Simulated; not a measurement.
# Charge states of Sr_Sc in Sc₂Si₂O₇

Sr on a Sc site (Sr_Sc) in Sc₂Si₂O₇ (C2/m), in a supercell of 88 atoms. The energies are PBEsol results of an electronic-structure code. Formation energies are given with chemical potentials of the pure elements. For Sc that is the Sc-rich limit. Other conditions shift all charge states alike, by an amount that depends on the compounds of Sr too. The solid line is the lowest formation energy, dotted lines continue each charge state, and the slope is the charge.

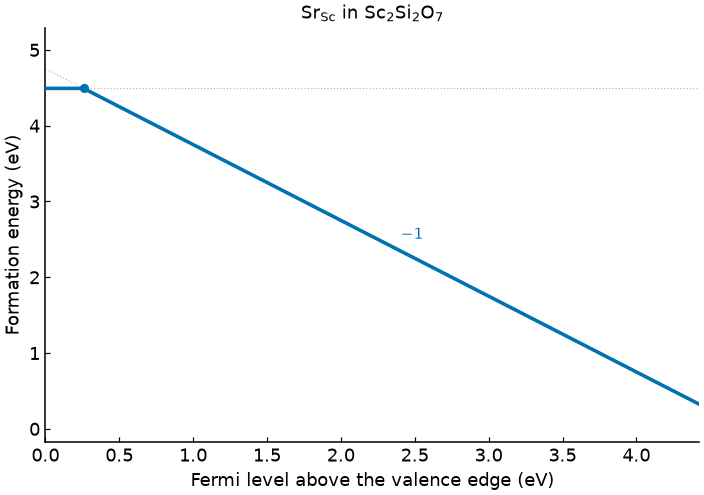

**Which charge state is the lowest with the Fermi level 3.5 eV above the valence edge, and what does the defect cost there?** −1, at 1.25 eV.

**Where is the level ε(0/−1)?** 0.26 eV above the valence edge, which is 4.17 eV below the conduction edge.

**Does it act as a donor or an acceptor when the Fermi level is in the middle of the gap?** As an acceptor: it is negatively charged.

Charge states from 0 to −1 were run. The corrections for finite cell size reach 0.10 eV. The gap of 4.43 eV is that of PBEsol, which is as a rule too small; with a hybrid functional levels can move by an eV or more too. The chemical potential of Sr is that of the pure element; where a compound with the host's elements holds it more firmly, the true limit is lower, which raises all these energies alike and leaves the levels alone.

Values given without a source come from calculations.

Wall times in the study that this comes from, which may hold more runs than are used here, all on 4 threads of Arm Neoverse V2, shared host:

| run | level | formula | atoms | charge | k-mesh | cutoff | wall time |
| --- | --- | --- | --- | --- | --- | --- | --- |
| cell relaxation | PBEsol | Sc2Si2O7 | 11 | 0 | 6×6×6 | 420 eV | 36 s |
| DFPT phonons | PBEsol | Sc2Si2O7 | 11 | 0 | 5×5×5 | 420 eV | 3.8 min |
| relaxation of atoms | PBEsol | SrSc15Si16O56 | 88 | -1 | 1×1×1 | 420 eV | 55 s |
| relaxation of atoms | PBEsol, spin-polarised | SrSc15Si16O56 | 88 | 0 | 1×1×1 | 420 eV | 3.4 min |
| relaxation of atoms and bands | PBEsol | Sc2Si2O7 | 11 | 0 | 2×2×2 | 420 eV | 11 s |
| SCF, from a saved state | PBEsol | SrSc15Si16O56 | 88 | -1 | 2×2×2 | 420 eV | 2.1 min |
| SCF and fields at the nuclei, from a saved state | PBEsol, spin-polarised | SrSc15Si16O56 | 88 | 0 | 2×2×2 | 420 eV | 7.3 min |
| SCF and bands | PBEsol | Sc2Si2O7 | 11 | 0 | 4×4×4 | 420 eV | 12 s |
| place-levels (post-processing) | PBEsol | SrSc15Si16O56 | 88 | 0 | – | – | 0.15 s |

Each time is that of one step. Some steps read the files of earlier runs, which need not all be listed here.
